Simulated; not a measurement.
# Rb_Al (−2) in a 72-atom cell of AlN (P6_3mc), part 2 of 2

How does the lattice of AlN (P6_3mc) respond to Rb_Al at charge −2, and which states lie at the filling edge? The model is a cell of 72 host atoms with 1 Al taken out and 1 Rb put in.

Plane-wave PAW DFT, r2SCAN; relaxation and single points of a defect supercell at fixed charge in a uniform background.

So far: The structure; Geometry, r2SCAN.

## (3) Single point on the relaxed structure

Level of this step: plane-wave PAW DFT, r2SCAN; single point of a charged defect supercell on the structure relaxed with r2SCAN; PAW set soft_1.

The relaxed structure is kept and the sampling changed to a 2×2×2 shifted mesh. This run also reports how far each state near the gap is spread.

The sampling is now a 2×2×2 shifted mesh.

qm2.point/input.yaml

```yaml
crystal:
  checkpoint: "../qm2.relax.run"
  host: checkpoint
total_charge: -2
basis:
  ecutwfc: 500
  xc_grid: 2
hamiltonian:
  xc: r2scan
  pseudopotentials: { kind: paw, paw: { folder: soft_1 } }
kpoints:
  mp_grid: { grid: [2, 2, 2], shift: [0.5, 0.5, 0.5] }
scf:
  occupations: { method: fermi_dirac, width: 0.01 }
  max_iter: 60
output:
  forces: true
  eigenvalues: true
  charged_corrections:
    epsilon: [4.49, 4.49, 4.72]
    static_epsilon: [8.15, 8.15, 9.65]
    defect_position: [0.444444, 0.555556, 0.499602]
  eigenstates: { localisation: true }
  populations: true
  band_densities: [{ bands: [v1, v1] }, { bands: [c1, c1] }]
  write_density: true
  write_potential: true
  volumetric_format: npy
checkpoint:
  read: "../qm2.relax.run"
  write: "../qm2.point.run"
  compress: false
  write_wavefunctions: false
  write_every: 100000
```

Run with:

```
> dft run input.yaml --threads 4 --pin off --max-ram 15073MiB --backend cpu --events-out ev --progress --plain --runs-dir out
```

Numbers of over 12 decimals in the logs are rounded to 6 here.

The log of the run:

```text
[...]
crystal.checkpoint: the structure is that of <dir>, a `relax` run, at its step 10: its result, under r2scan at a charge of -2 e; 72 atoms read, 0 with a starting moment; crystal.structure_sha256 for this input is
[...]
Crystal: 72 atoms, lattice volume = 748.907 Å³
Basis set: ecut = 500 eV, 18913 PW (Γ), exchange–correlation on 144×144×150 points (8 copies of the dense FFT grid, shifted against one another)
Bands: 220, of which v1, the nominal top of the filled ones, is band 148 counted from 1 (147 counted from 0)
Symmetry: 1 space group operations
[...]
k-points: 4 of 8 (time reversal used)
[...]
SCF iter   6: F=-36135.141165 eV  HF=-36135.141165 eV  |F-HF|=7.64e-9  |Δ(HF+E_count)|=   3.70e-7  Δρ=2.58e-6  dr2=3.63e-8  dr2_τ=4.01e-9  ethr=3.38e-11  ⟨swp⟩=15.2  Hψ=7213  notcnv=0
SCF 1 converged in 6 iterations: F = -36135.141165 eV  dr2 = 3.63e-8
[...]
SCF converged after 6 iterations
Free energy (F): -36135.141165 eV
[...]
Internal energy: -36135.141165 eV  (E = F + TS)
E sigma→0 (E₀):  -36135.141165 eV
Fermi energy:    10.570729 eV
[...]
--- Forces (eV/Å), atoms counted from 1 ---
  atom   1  Al     0.01704847    -0.01781135    -0.02769026
  atom   2  Al    -0.01390562     0.01511202    -0.01028818
  [... 7 atoms left out ...]
  atom  10  Al    -0.03784599     0.01005397    -0.00077104
  atom  11  N      0.05272993    -0.02525961     0.03416510
  [... 14 atoms left out ...]
  atom  26  Al    -0.01777040     0.01761294    -0.02760799
  [... 7 atoms left out ...]
  atom  34  Rb    -0.09470335     0.05473282    -0.10499645
  atom  35  N      0.09325488    -0.05032563     0.00878330
  [... 4 atoms left out ...]
  atom  40  N     -0.04842618     0.02714157     0.09618459
  [... 1 atom left out ...]
  atom  42  Al    -0.02691058     0.02322300    -0.00044808
  atom  43  N      0.04582529    -0.03554904     0.03558323
  [... 22 atoms left out ...]
  atom  66  Al    -0.02146612     0.00529390    -0.01297541
  [... 6 atoms left out ...]
  max |Σ_I F_I| component: 4.73e-2 eV/Å
[...]
F Makov-Payne    = n/a  (the rows are of the electrons' constant alone; dft place-levels tells what screens the charge)
[...]
--- Band table (eV) ---
[...]
[... further k-points left out ...]
--- Löwdin populations: 72 sites ---
  site symbol       q [e]
     0     Al      1.8771
     1     Al      1.9113
  [... 7 atoms left out ...]
     9     Al      1.9108
    10      N      6.1886
  [... 14 atoms left out ...]
    25     Al      1.9114
  [... 7 atoms left out ...]
    33     Rb      7.9292
    34      N      6.1900
  [... 4 atoms left out ...]
    39      N      6.1529
  [... 1 atom left out ...]
    41     Al      1.9109
    42      N      6.1886
  [... 22 atoms left out ...]
    65     Al      1.9114
  [... 6 atoms left out ...]
  spilling = 0.008965 (of n_electrons = 296.000000)
--- Band densities, each state counted as filled ---
  window                                       electrons  max residual (eV)  cut levels
  bands: [v1, v1]                               2.000000             2.4e-9           0
  bands: [c1, c1]                               2.000000             8.1e-5           0
```

Run time: 92 s. Hardware: 4 threads of Arm Neoverse V1, shared host; peak memory 4 GiB.

In the SCF lines HF is the Harris–Foulkes energy and dr2 the Hartree energy of the density residual, in eV; the loop may stop once dr2 is under the threshold and the program's other checks hold. Hψ counts applications of the Hamiltonian.

Under r2SCAN at a 2×2×2 shifted mesh the largest force component on this structure is 0.10 eV/Å, so it isn't at rest in these settings.

From eigenstates.tsv, first k-point; energies on the run's zero. The participation number counts the atoms that a state is spread over, of 72; bands count from 0.

```
spin  band  energy (eV)  occupation  participation  largest share on  share
both   142        6.975        2.00           18.6               N43   0.13
both   143        7.003        2.00           21.3               N36   0.13
both   144        7.599        2.00            5.6               N40   0.39
both   145        8.005        2.00            6.7               N11   0.23
both   146        8.453        2.00            6.7               N43   0.26
both   147        8.531        2.00            5.5               N35   0.36
both   148       12.927        0.00           48.9              Al21   0.04
both   149       13.086        0.00           53.7              Al53   0.04
both   150       13.164        0.00           59.0               N64   0.03
both   151       13.250        0.00           62.6              Al18   0.03
both   152       13.372        0.00           61.6              Al22   0.03
```

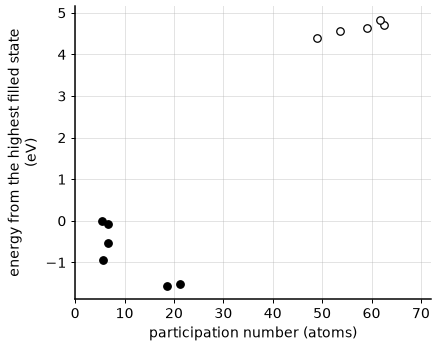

States next to the filling edge at the first k-point: energy against spread. Filled marks are occupied, open marks empty.

Under r2SCAN at the first k-point of a 2×2×2 shifted mesh, the highest filled state is spread over 5 of 72 atoms, and the lowest empty one, 4.40 eV above it, is spread over 49 of 72 atoms.

Löwdin populations of the atoms near the centre, and their excess over far atoms of the same element, which can also hold differences between inequivalent host sites (the log counts sites from 0):

```
atom  distance from the centre (Å)  electrons  excess
Rb34                          0.25      7.929       -
 N11                          2.30      6.189   0.101
 N35                          2.31      6.190   0.103
 N43                          2.31      6.189   0.101
 N40                          2.70      6.153   0.065
Al10                          3.11      1.911   0.036
 Al2                          3.11      1.911   0.037
Al42                          3.11      1.911   0.036
```

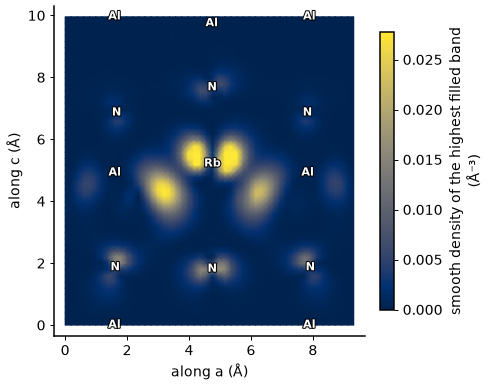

Smooth density of the highest filled band in the ac plane at fractional y = 0.556, through the centre, with atoms of Al and N and Rb within 0.45 Å of it.

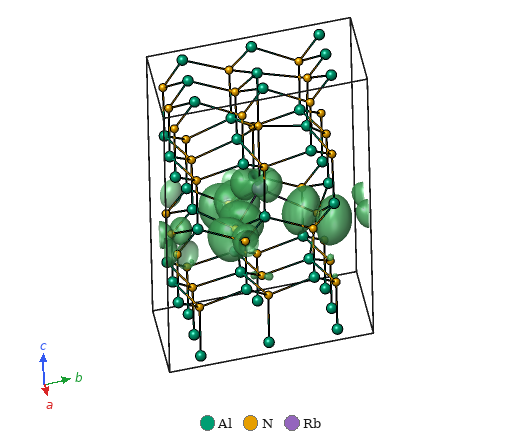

Surface of smooth density of the highest filled band = 0.02 Å⁻³, which holds about 70 % of the integral of its size.

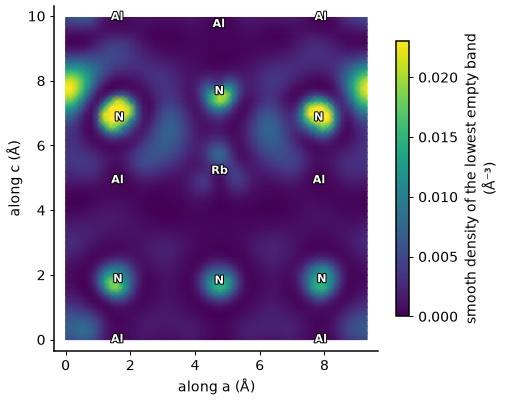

Smooth density of the lowest empty band in the ac plane at fractional y = 0.556, through the centre, with atoms of Al and N and Rb within 0.45 Å of it.

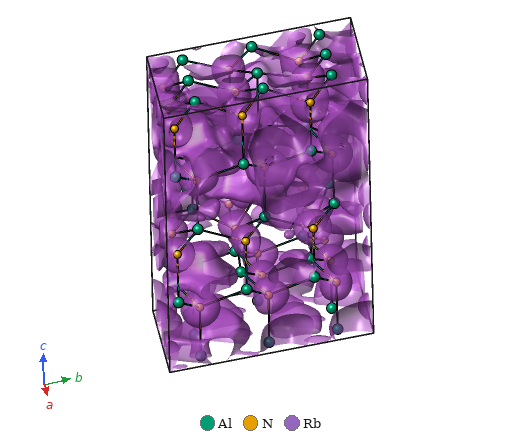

Surface of smooth density of the lowest empty band = 0.0025 Å⁻³, which holds about 70 % of the integral of its size.

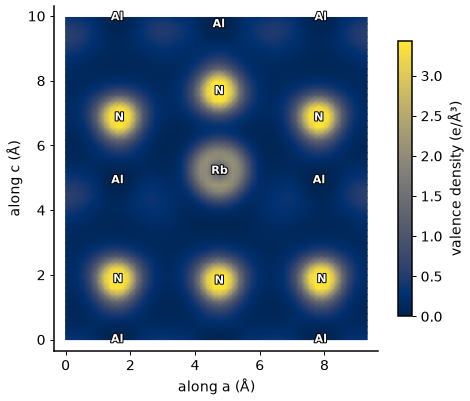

Valence density in the ac plane at fractional y = 0.556, through the centre, with atoms of Al and N and Rb within 0.45 Å of it. It is the smooth field of the valence electrons, not physical close to the nuclei.

From the caveats of place-levels on the r2SCAN run of this state at a 2×2×2 shifted mesh, each cut to its opening words:

- charge −2: it parts from the run at its places by a charge that spreads by about 1.5 Å along one vector (1.4 Å or more is wide), by its potential at epsilon [4.49, 4.49, [...]
- charge −2: the far atoms show a dipole or second moment of the defect's charge, for which the correction takes or leaves out 0.124 eV: further moments aren't read, and [...]

## (4) What came out

```json
{"charge": "−2", "total moment": "none, the run has no spin polarisation", "energy gained in the first finished relaxation of this state as set up": "14.46 eV, from the randomly displaced start", "largest displacement from the ideal sites": "0.80 Å", "neighbours of Rb34": "N 2.39, N 2.41, N 2.41, N 2.45, Al 3.01, Al 3.02, Al 3.02 Å", "move of Rb34 off its site": "0.25 Å", "highest filled state at the first k-point": "spread over 5 of 72 atoms", "lowest empty state at the first k-point": "4.40 eV above it, spread over 49 of 72 atoms"}
```

**Reading.** At charge −2 the cell relaxes by 14.46 eV from its start (a figure that depends in part on that start) in its first finished relaxation; after the last one (r2SCAN) atoms stand up to 0.80 Å from the ideal sites; at the first k-point the highest filled state is spread over 5 of 72 atoms and the lowest empty one lies 4.40 eV above it. place-levels (r2SCAN) holds charge −2 at 0 μB, and puts (−1/−2) at 2.16 eV above the valence top, with a gap of 4.88 eV. The energy fell by 14.456 eV from the randomly displaced start; against the sites as typed, N40 ends farthest off, by 0.80 Å, once the mean shift is taken out. Against a neutral run at the same places, place-levels reads the difference in charge as wide (1.54 Å where it is widest against the cell, wide from 1.40 Å); the carrier so read can be that of either run. Keep in mind: r2SCAN makes the gap too small and tends to spread out bound carriers; force components of up to 0.10 eV/Å remain in a run at the final settings.

[Logs are printed without paths, hosts, clocks, repeated set-up lines and the standing remarks that a program may print on its own settings, such as how far it seeks lower states.]

[Hosts, paths, dates, database ids (printed as entryN), source tags and the programs' standing remarks are cut or masked in the printed files.]

[A defect's name tells the site on which it was built; relaxed atoms can leave that site.]

[For some hosts the program warned that the k-mesh of the response run may be too coarse for force constants and the static dielectric constant; such warnings are not shown here.]
